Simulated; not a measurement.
# Magnetic order in a calculation of LaMnSi

LaMnSi in the tetragonal space group P4/nmm. Collinear spins, PBEsol. Red arrows stand for moments up, blue ones for moments down; the arrows' direction in space is only a way to draw them. Other atoms are drawn small. Thin lines mark a cell that repeats in the calculation.

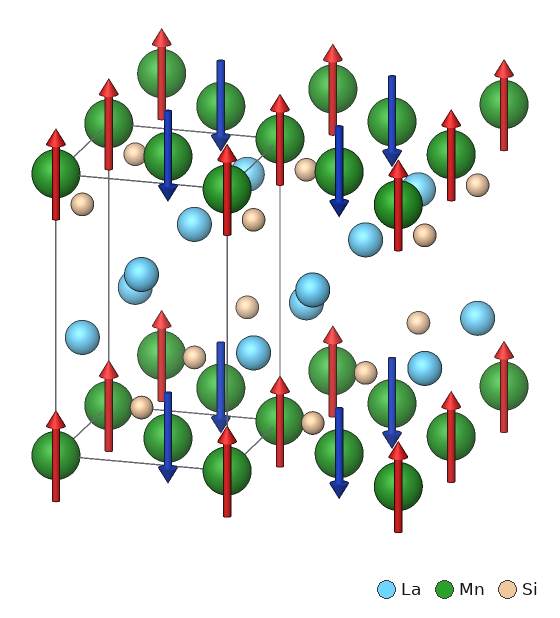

The Mn atoms carry 3.02 μB each, as the program attributes them to the atoms. Counted once each, as many moments point up as down, so the order is antiferromagnetic; the picture shows some atoms more than once. Seen from any one Mn atom, all four Mn at 3.06 Å are antiparallel; all four Mn at 4.33 Å are parallel; all four Mn at 6.12 Å are parallel. Whether this order is the lowest in energy takes runs of other orders to tell.

Measured cost: 26 s on 4 threads of Arm Neoverse V2, shared host (SCF, PBEsol, spin-polarised, LaMnSi, 6 atoms, k-mesh 8×8×6, cutoff 420 eV).
